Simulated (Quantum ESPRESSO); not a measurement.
# MnPd: which magnetic order is lowest

Wanted: the moments of MnPd and the energy of each order that was tried.

Calculated with Quantum ESPRESSO 7.5; LDA; plane waves with GBRV 1.5 LDA potentials, no spin-orbit coupling.

## (1) The starting structure

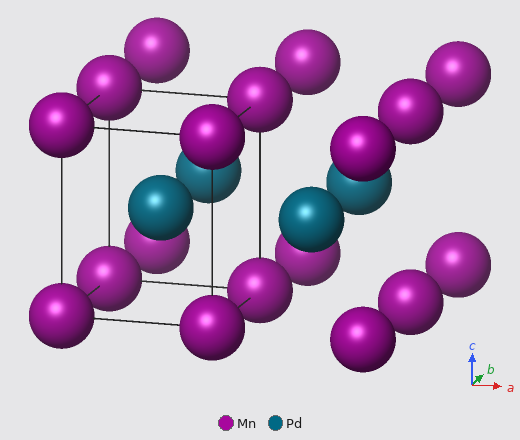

The starting structure, seen slightly off an axis (manganese purple, palladium blue). 2×2×1 cells are drawn. Some periodic images of atoms are drawn too.

The cell comes from the Crystallography Open Database.

## (2) Run 1 (ferro +)

The signs are those of the starting moments on the seeded atoms, the atoms that are given a moment.

Input file pw.in:

```
&CONTROL
  calculation = 'scf'
  prefix = 'pwscf'
  outdir = './tmp'
  pseudo_dir = './pseudo'
  disk_io = 'nowf'
/
&SYSTEM
  ibrav = 0
  celldm(1) = 8
  nat = 2
  ntyp = 2
  ecutwfc = 40
  ecutrho = 280
  nbnd = 24
  occupations = 'smearing'
  smearing = 'fd'
  degauss = 0.00734986
  nspin = 2
  starting_magnetization(1) = 0.2333
  starting_magnetization(2) = 0
/
&ELECTRONS
  conv_thr = 4d-09
  electron_maxstep = 150
  mixing_beta = 0.3
/
ATOMIC_SPECIES
Mn     54.9380 mn_lda_v1.5.uspp.F.UPF
Pd    106.4200 pd_lda_v1.4.uspp.F.UPF
CELL_PARAMETERS alat
   0.6795927575685    0.0000000000000    0.0000000000000
   0.0000000000000    0.6795927575685    0.0000000000000
   0.0000000000000    0.0000000000000    0.8468335195979
ATOMIC_POSITIONS crystal
Mn      0.0000000000    0.0000000000    0.0000000000
Pd      0.5000000000    0.5000000000    0.5000000000
K_POINTS automatic
10 10 10 0 0 0
```

Command:

```bash
$ OMP_NUM_THREADS=1 mpirun -n 4 pw.x -nk 4 -in pw.in > pw.out
```

Output:

```text
Program PWSCF v.7.5 starts

     Message from routine setup:
     using ibrav=0 with symmetry is DISCOURAGED, use correct ibrav instead

     K-points division:     npool     =       4
     Subspace diagonalization in iterative solution of the eigenvalue problem:

     G-vector sticks info
     --------------------
     sticks:   dense  smooth     PW     G-vecs:    dense   smooth      PW
     Sum         665     373    121                15821     6855    1263

     Using Slab Decomposition

     bravais-lattice index     =            0
     lattice parameter (alat)  =       8.0000  a.u.
     unit-cell volume          =     200.2468 (a.u.)^3
     number of atoms/cell      =            2
     number of atomic types    =            2
     number of electrons       =        31.00
     number of Kohn-Sham states=           24
     kinetic-energy cutoff     =      40.0000  Ry
     charge density cutoff     =     280.0000  Ry
     scf convergence threshold =      4.0E-09
     mixing beta               =       0.3000
     number of iterations used =            8  plain     mixing
     Exchange-correlation=  SLA  PZ   NOGX NOGC
                           (   1   1   0   0   0   0   0)

     celldm(1)=   8.000000  celldm(2)=   0.000000  celldm(3)=   0.000000
     celldm(4)=   0.000000  celldm(5)=   0.000000  celldm(6)=   0.000000

     crystal axes: (cart. coord. in units of alat)
               a(1) = (   0.679593   0.000000   0.000000 )
               a(2) = (   0.000000   0.679593   0.000000 )
               a(3) = (   0.000000   0.000000   0.846834 )

     reciprocal axes: (cart. coord. in units 2 pi/alat)
               b(1) = (  1.471469  0.000000  0.000000 )
               b(2) = (  0.000000  1.471469  0.000000 )
               b(3) = (  0.000000  0.000000  1.180870 )

     PseudoPot. # 1 for Mn read from file:
     mn_lda_v1.5.uspp.F.UPF
     Pseudo is Ultrasoft + core correction, Zval = 15.0
     Generated by new atomic code, or converted to UPF format
     Using radial grid of  859 points,  6 beta functions with:
                l(1) =   0
                l(2) =   0
                l(3) =   1
                l(4) =   1
                l(5) =   2
                l(6) =   2
     Q(r) pseudized with  8 coefficients,  rinner =    0.950   0.950   0.950
                                                       0.950   0.950

     PseudoPot. # 2 for Pd read from file:
     pd_lda_v1.4.uspp.F.UPF
     Pseudo is Ultrasoft + core correction, Zval = 16.0
     Generated by new atomic code, or converted to UPF format
     Using radial grid of  887 points,  6 beta functions with:
                l(1) =   0
                l(2) =   0
                l(3) =   1
                l(4) =   1
                l(5) =   2
                l(6) =   2
     Q(r) pseudized with  8 coefficients,  rinner =    1.130   1.130   1.130
                                                       1.130   1.130

     atomic species   valence    mass     pseudopotential
     Mn               15.00    54.93800     Mn( 1.00)
     Pd               16.00   106.42000     Pd( 1.00)

     Starting magnetic structure
     atomic species   magnetization
     Mn              0.233
     Pd              0.000

     16 Sym. Ops., with inversion, found

   Cartesian axes

     site n.     atom                  positions (alat units)
         1        Mn     tau(   1) = (   0.0000000   0.0000000   0.0000000  )
         2        Pd     tau(   2) = (   0.3397964   0.3397964   0.4234168  )

     number of k points=   126  Fermi-Dirac smearing, width (Ry)=  0.0073

     Number of k-points >= 100: set verbosity='high' to print them.

     Dense  grid:    15821 G-vectors     FFT dimensions: (  30,  30,  40)

     Smooth grid:     6855 G-vectors     FFT dimensions: (  24,  24,  27)

     Check: negative core charge=   -0.000035
     Generating pointlists ...
     new r_m :   0.2642 (alat units)  2.1136 (a.u.) for type    1
     new r_m :   0.2642 (alat units)  2.1136 (a.u.) for type    2

     Initial potential from superposition of free atoms

     starting charge      29.9999, renormalised to      31.0000

     negative rho (up, down):  3.901E-02 3.908E-02
     Starting wfcs are   25 randomized atomic wfcs

     Self-consistent Calculation

     iteration #  1     ecut=    40.00 Ry     beta= 0.30
     Davidson diagonalization with overlap
     ethr =  1.00E-02,  avg # of iterations =  4.1

     negative rho (up, down):  3.856E-02 3.863E-02

     total energy              =    -408.90242479 Ry
     estimated scf accuracy    <       4.26319625 Ry

     total magnetization       =     2.42 Bohr mag/cell
     absolute magnetization    =     2.57 Bohr mag/cell

     iteration #  2     ecut=    40.00 Ry     beta= 0.30
     Davidson diagonalization with overlap
     ethr =  1.00E-02,  avg # of iterations =  2.0

     negative rho (up, down):  3.914E-02 3.919E-02

     total energy              =    -409.43514311 Ry
     estimated scf accuracy    <       3.99174273 Ry

     total magnetization       =     2.40 Bohr mag/cell
     absolute magnetization    =     2.44 Bohr mag/cell

     iteration #  3     ecut=    40.00 Ry     beta= 0.30
     Davidson diagonalization with overlap
     ethr =  1.00E-02,  avg # of iterations =  1.3

     negative rho (up, down):  3.930E-02 3.919E-02

     total energy              =    -409.94510632 Ry
     estimated scf accuracy    <       0.15629131 Ry

     total magnetization       =     3.91 Bohr mag/cell
     absolute magnetization    =     3.93 Bohr mag/cell

     [... further iterations left out ...]

     iteration # 10     ecut=    40.00 Ry     beta= 0.30
     Davidson diagonalization with overlap
     ethr =  8.59E-08,  avg # of iterations =  1.3

     negative rho (up, down):  4.000E-02 3.942E-02

     total energy              =    -409.97668723 Ry
     estimated scf accuracy    <       0.00000418 Ry

     total magnetization       =     4.29 Bohr mag/cell
     absolute magnetization    =     4.34 Bohr mag/cell

     iteration # 11     ecut=    40.00 Ry     beta= 0.30
     Davidson diagonalization with overlap
     ethr =  1.35E-08,  avg # of iterations =  1.3

     negative rho (up, down):  4.000E-02 3.943E-02

     total energy              =    -409.97668790 Ry
     estimated scf accuracy    <       0.00000044 Ry

     total magnetization       =     4.29 Bohr mag/cell
     absolute magnetization    =     4.34 Bohr mag/cell

     iteration # 12     ecut=    40.00 Ry     beta= 0.30
     Davidson diagonalization with overlap
     ethr =  1.43E-09,  avg # of iterations =  1.5

     negative rho (up, down):  4.000E-02 3.943E-02

     total energy              =    -409.97668799 Ry
     estimated scf accuracy    <          8.1E-09 Ry

     total magnetization       =     4.29 Bohr mag/cell
     absolute magnetization    =     4.34 Bohr mag/cell

     iteration # 13     ecut=    40.00 Ry     beta= 0.30
     Davidson diagonalization with overlap
     ethr =  2.63E-11,  avg # of iterations =  2.0

     negative rho (up, down):  4.000E-02 3.943E-02

     Magnetic moment per site  (integrated on atomic sphere of radius R)
     atom   1 (R=0.264)  charge= 13.5615  magn=  3.7859
     atom   2 (R=0.264)  charge= 14.3775  magn=  0.3692

     End of self-consistent calculation

     Number of k-points >= 100: set verbosity='high' to print the bands.

     the Fermi energy is    16.4385 ev

!    total energy              =    -409.97668799 Ry
     estimated scf accuracy    <          1.0E-09 Ry
     smearing contrib. (-TS)   =      -0.00275312 Ry
     internal energy E=F+TS    =    -409.97393488 Ry

     The total energy is F=E-TS. E is the sum of the following terms:
     one-electron contribution =    -146.52366369 Ry
     hartree contribution      =      92.99550307 Ry
     xc contribution           =     -57.43338915 Ry
     ewald contribution        =    -299.01238511 Ry

     total magnetization       =     4.29 Bohr mag/cell
     absolute magnetization    =     4.34 Bohr mag/cell

     convergence has been achieved in  13 iterations

=------------------------------------------------------------------------------=
   JOB DONE.
=------------------------------------------------------------------------------=
```

The job ended after 17 s (4 MPI ranks of Intel Xeon Platinum 8488C (Sapphire Rapids), shared host; peak memory 0.37 GiB).

Spin moment in the atom's sphere by atom:

| atom | spin moment in the atom's sphere (μB) |
| --- | --- |
| Mn1 | 3.79 |
| Pd2 | 0.37 |

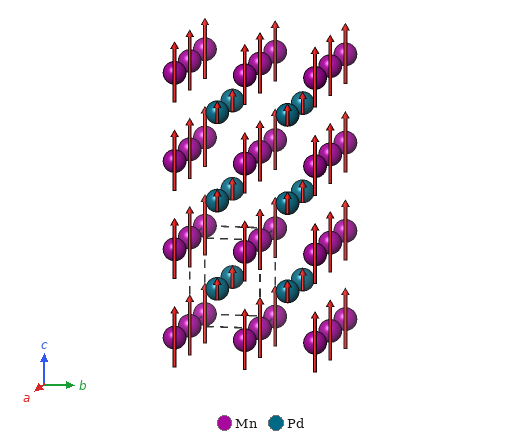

Spin moment in the atom's sphere as arrows, the longest 3.79 μB. Up and down stand for the sign. Arrows give size and sign along the axis of quantisation, drawn up and down the page. Each arrow also spans its atom, so small moments look longer than they are. 2×2×3 cells are drawn. Some periodic images of atoms are drawn too.

Read from the output:

* smearing term TS: 0.03746 eV
* magnetization: 4.294 μB
* absolute magnetization: 4.338 μB
* final state: ferromagnetic

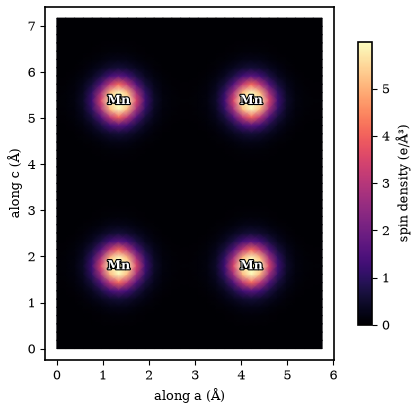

Spin density in the ac plane at fractional y = 0.000, with atoms of Mn within 0.2 Å of it. The map starts off the cell's origin, so that atoms lie inside it.

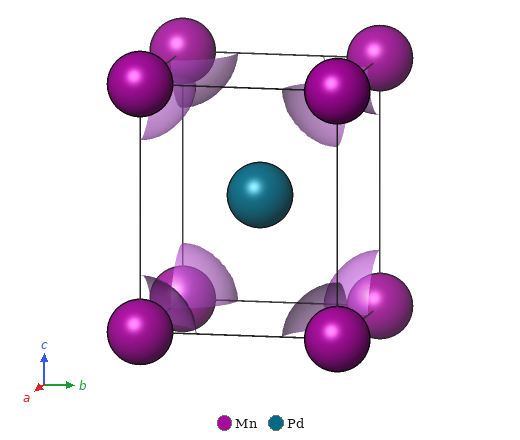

Surface of spin density = 0.38 e/Å³, which holds about 70 % of the integral of its size.

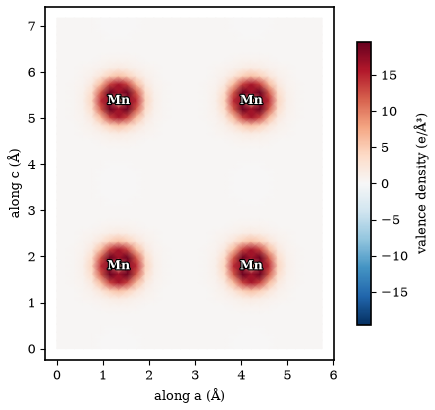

Valence density in the ac plane at fractional y = 0.000, with atoms of Mn within 0.2 Å of it. It is the smooth field of the valence electrons, not physical close to the nuclei. The map starts off the cell's origin, so that atoms lie inside it.

## (3) Run 2 (antiferro q=(0,1/2,0) +−)

The cell is doubled to 4 atoms to hold this order. The wavevector q is in fractions of the reciprocal vectors of the crystal's primitive cell, as the cells of these inputs are built from it; moments change sign between cells as cos(2π q·R).

Input file pw.in:

```
&CONTROL
  calculation = 'scf'
  prefix = 'pwscf'
  outdir = './tmp'
  pseudo_dir = './pseudo'
  disk_io = 'nowf'
/
&SYSTEM
  ibrav = 0
  celldm(1) = 8
  nat = 4
  ntyp = 3
  ecutwfc = 40
  ecutrho = 280
  nbnd = 41
  occupations = 'smearing'
  smearing = 'fd'
  degauss = 0.00734986
  nspin = 2
  starting_magnetization(1) = 0.2333
  starting_magnetization(2) = -0.2333
  starting_magnetization(3) = 0
/
&ELECTRONS
  conv_thr = 8d-09
  electron_maxstep = 150
  mixing_beta = 0.3
/
ATOMIC_SPECIES
Mn1    54.9380 mn_lda_v1.5.uspp.F.UPF
Mn2    54.9380 mn_lda_v1.5.uspp.F.UPF
Pd    106.4200 pd_lda_v1.4.uspp.F.UPF
CELL_PARAMETERS alat
   0.6795927575685    0.0000000000000    0.0000000000000
   0.0000000000000    1.3591855151371    0.0000000000000
   0.0000000000000    0.0000000000000    0.8468335195979
ATOMIC_POSITIONS crystal
Mn1     0.0000000000    0.0000000000    0.0000000000
Mn2     0.0000000000    0.5000000000    0.0000000000
Pd      0.5000000000    0.2500000000    0.5000000000
Pd      0.5000000000    0.7500000000    0.5000000000
K_POINTS automatic
10 5 10 0 0 0
```

Output:

```text
[banner, memory and clock lines left out]
Program PWSCF v.7.5 starts

     Message from routine setup:
     using ibrav=0 with symmetry is DISCOURAGED, use correct ibrav instead

     bravais-lattice index     =            0
     lattice parameter (alat)  =       8.0000  a.u.
     unit-cell volume          =     400.4935 (a.u.)^3
     number of atoms/cell      =            4
     number of atomic types    =            3
     number of electrons       =        62.00
     number of Kohn-Sham states=           41
     kinetic-energy cutoff     =      40.0000  Ry
     charge density cutoff     =     280.0000  Ry
     scf convergence threshold =      8.0E-09
     mixing beta               =       0.3000
     number of iterations used =            8  plain     mixing
     Exchange-correlation=  SLA  PZ   NOGX NOGC
                           (   1   1   0   0   0   0   0)

     celldm(1)=   8.000000  celldm(2)=   0.000000  celldm(3)=   0.000000
     celldm(4)=   0.000000  celldm(5)=   0.000000  celldm(6)=   0.000000

     crystal axes: (cart. coord. in units of alat)
               a(1) = (   0.679593   0.000000   0.000000 )
               a(2) = (   0.000000   1.359186   0.000000 )
               a(3) = (   0.000000   0.000000   0.846834 )

     reciprocal axes: (cart. coord. in units 2 pi/alat)
               b(1) = (  1.471469  0.000000  0.000000 )
               b(2) = (  0.000000  0.735735  0.000000 )
               b(3) = (  0.000000  0.000000  1.180870 )

     PseudoPot. # 1 for Mn read from file:
     mn_lda_v1.5.uspp.F.UPF
     Pseudo is Ultrasoft + core correction, Zval = 15.0

     PseudoPot. # 2 for Mn read from file:
     mn_lda_v1.5.uspp.F.UPF
     Pseudo is Ultrasoft + core correction, Zval = 15.0

     PseudoPot. # 3 for Pd read from file:
     pd_lda_v1.4.uspp.F.UPF
     Pseudo is Ultrasoft + core correction, Zval = 16.0

     atomic species   valence    mass     pseudopotential
     Mn1              15.00    54.93800     Mn( 1.00)
     Mn2              15.00    54.93800     Mn( 1.00)
     Pd               16.00   106.42000     Pd( 1.00)

     Starting magnetic structure
     atomic species   magnetization
     Mn1             0.233
     Mn2            -0.233
     Pd              0.000

      8 Sym. Ops., with inversion, found

   Cartesian axes

     site n.     atom                  positions (alat units)
         1        Mn1    tau(   1) = (   0.0000000   0.0000000   0.0000000  )
         2        Mn2    tau(   2) = (   0.0000000   0.6795928   0.0000000  )
         3        Pd     tau(   3) = (   0.3397964   0.3397964   0.4234168  )
         4        Pd     tau(   4) = (   0.3397964   1.0193891   0.4234168  )

     number of k points=   108  Fermi-Dirac smearing, width (Ry)=  0.0073

     Number of k-points >= 100: set verbosity='high' to print them.

     Dense  grid:    31645 G-vectors     FFT dimensions: (  30,  60,  40)

     Smooth grid:    13657 G-vectors     FFT dimensions: (  24,  45,  27)

     Check: negative core charge=   -0.000035
     Generating pointlists ...
     new r_m :   0.2642 (alat units)  2.1136 (a.u.) for type    1
     new r_m :   0.2642 (alat units)  2.1136 (a.u.) for type    2
     new r_m :   0.2642 (alat units)  2.1136 (a.u.) for type    3

     Initial potential from superposition of free atoms

     starting charge      59.9999, renormalised to      62.0000

     negative rho (up, down):  7.809E-02 7.809E-02
     Starting wfcs are   50 randomized atomic wfcs

     Self-consistent Calculation

     iteration #  1     ecut=    40.00 Ry     beta= 0.30
     Davidson diagonalization with overlap
     ethr =  1.00E-02,  avg # of iterations =  2.0

     negative rho (up, down):  7.721E-02 7.721E-02

     total energy              =    -817.98964511 Ry
     estimated scf accuracy    <       8.12762999 Ry

     total magnetization       =    -0.00 Bohr mag/cell
     absolute magnetization    =     5.33 Bohr mag/cell

     iteration #  2     ecut=    40.00 Ry     beta= 0.30
     Davidson diagonalization with overlap
     ethr =  1.00E-02,  avg # of iterations =  2.0

     negative rho (up, down):  7.832E-02 7.832E-02

     total energy              =    -818.96366037 Ry
     estimated scf accuracy    <       7.49318234 Ry

     total magnetization       =     0.00 Bohr mag/cell
     absolute magnetization    =     5.01 Bohr mag/cell

     [... further iterations left out ...]

     iteration # 12     ecut=    40.00 Ry     beta= 0.30
     Davidson diagonalization with overlap
     ethr =  3.14E-09,  avg # of iterations =  1.2

     negative rho (up, down):  7.941E-02 7.941E-02

     total energy              =    -819.97197052 Ry
     estimated scf accuracy    <       0.00000015 Ry

     total magnetization       =     0.00 Bohr mag/cell
     absolute magnetization    =     7.95 Bohr mag/cell

     iteration # 13     ecut=    40.00 Ry     beta= 0.30
     Davidson diagonalization with overlap
     ethr =  2.35E-10,  avg # of iterations =  2.0

     negative rho (up, down):  7.941E-02 7.941E-02

     Magnetic moment per site  (integrated on atomic sphere of radius R)
     atom   1 (R=0.264)  charge= 13.5597  magn=  3.7241
     atom   2 (R=0.264)  charge= 13.5597  magn= -3.7241
     atom   3 (R=0.264)  charge= 14.3738  magn=  0.0000
     atom   4 (R=0.264)  charge= 14.3738  magn=  0.0000

     End of self-consistent calculation

     Number of k-points >= 100: set verbosity='high' to print the bands.

     the Fermi energy is    16.4099 ev

!    total energy              =    -819.97197056 Ry
     estimated scf accuracy    <          6.4E-09 Ry
     smearing contrib. (-TS)   =      -0.00492685 Ry
     internal energy E=F+TS    =    -819.96704371 Ry

     The total energy is F=E-TS. E is the sum of the following terms:
     one-electron contribution =    -292.91589874 Ry
     hartree contribution      =     185.78764239 Ry
     xc contribution           =    -114.81401714 Ry
     ewald contribution        =    -598.02477022 Ry

     total magnetization       =     0.00 Bohr mag/cell
     absolute magnetization    =     7.95 Bohr mag/cell

     convergence has been achieved in  13 iterations
```

Wall time 53 s (4 MPI ranks); peak memory 0.63 GiB; 3.5 min of CPU time.

Spin moment in the atom's sphere by atom:

| atom | spin moment in the atom's sphere (μB) |
| --- | --- |
| Mn1 | 3.72 |
| Mn2 | -3.72 |
| Pd3 | 0.00 |
| Pd4 | 0.00 |

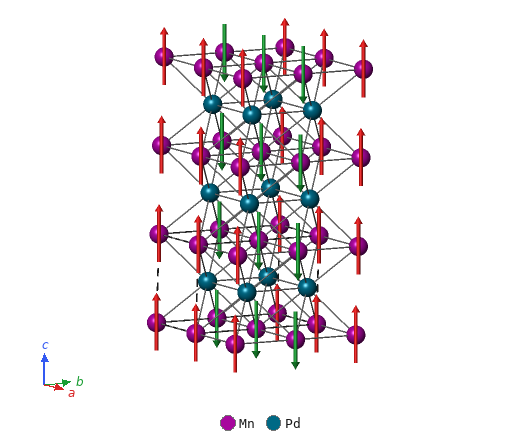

Spin moment in the atom's sphere as arrows, the longest 3.72 μB. Up and down stand for the sign. Arrows give size and sign along the axis of quantisation, drawn up and down the page. The two directions have two colours. 2×1×3 cells are drawn. Some periodic images of atoms are drawn too.

Read from the output:

```
smearing term TS       : 0.06703 eV
magnetization          : 0 μB
absolute magnetization : 7.953 μB
final state            : antiferromagnetic
```

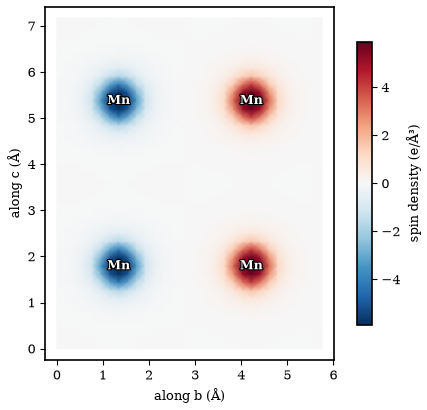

Spin density in the bc plane at fractional x = 0.000, with atoms of Mn within 0.2 Å of it. The map starts off the cell's origin, so that atoms lie inside it.

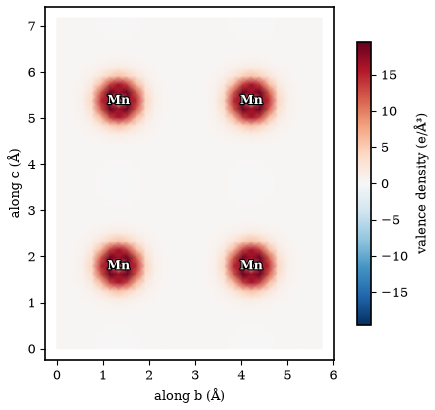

Valence density in the bc plane at fractional x = 0.000, with atoms of Mn within 0.2 Å of it. It is the smooth field of the valence electrons, not physical close to the nuclei. The map starts off the cell's origin, so that atoms lie inside it.

[end of part 1 of 2]

[Logs and program files are shortened in this print: banners, set-up blocks, solver, clock and traceback lines can be left out without a mark of their own.]

[Logs are printed without paths, hosts, clocks, repeated set-up lines and the standing remarks that a program may print on its own settings, such as how far it seeks lower states.]

[Hosts, paths, dates, database ids (printed as entryN), source tags and the programs' standing remarks are cut or masked in the printed files.]

[Where a cell is said to come from a database of computed structures, the database is the Materials Project.]
